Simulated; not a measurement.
# The band structure of Ge

Ge (space group P6₃/mmc, No. 194); a = 3.998 Å and c = 6.599 Å. The plot shows bands computed with r²SCAN (a plane-wave cutoff of 500 eV and 6 × 6 × 4 k-points). Dots are the computed points. Zero is the top of the valence band.

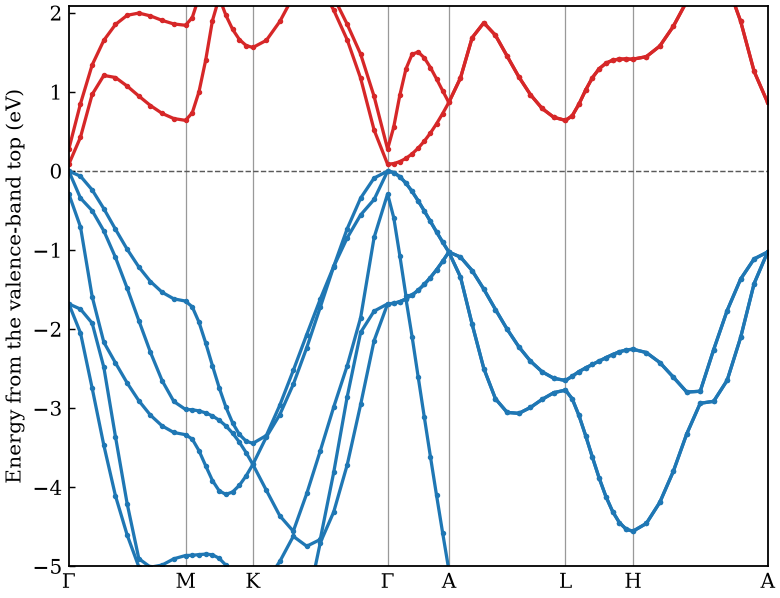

## Read from the plot

1. Where on the path does the valence band peak?
2. Where is the bottom of the conduction band?
3. Is the gap on this path direct, and how large is it?

## Answers

1. At Γ.
2. At Γ.
3. Direct, 0.09 eV.

The run leaves out spin–orbit coupling, which splits some of these bands by up to a few tenths of an eV. Ge normally takes another structure (Fd3̄m).

The underlying crystal structure is not the ambient form of Ge, or its cell was measured under non-ambient conditions.

Measured cost: 6.5 s on 1 × NVIDIA H100 80GB HBM3 (shared by up to 6 runs) with 3 threads of AMD EPYC 7R13 (Zen 3), shared host (SCF and bands, r2SCAN, Ge, 4 atoms, k-mesh 6×6×4, cutoff 500 eV).
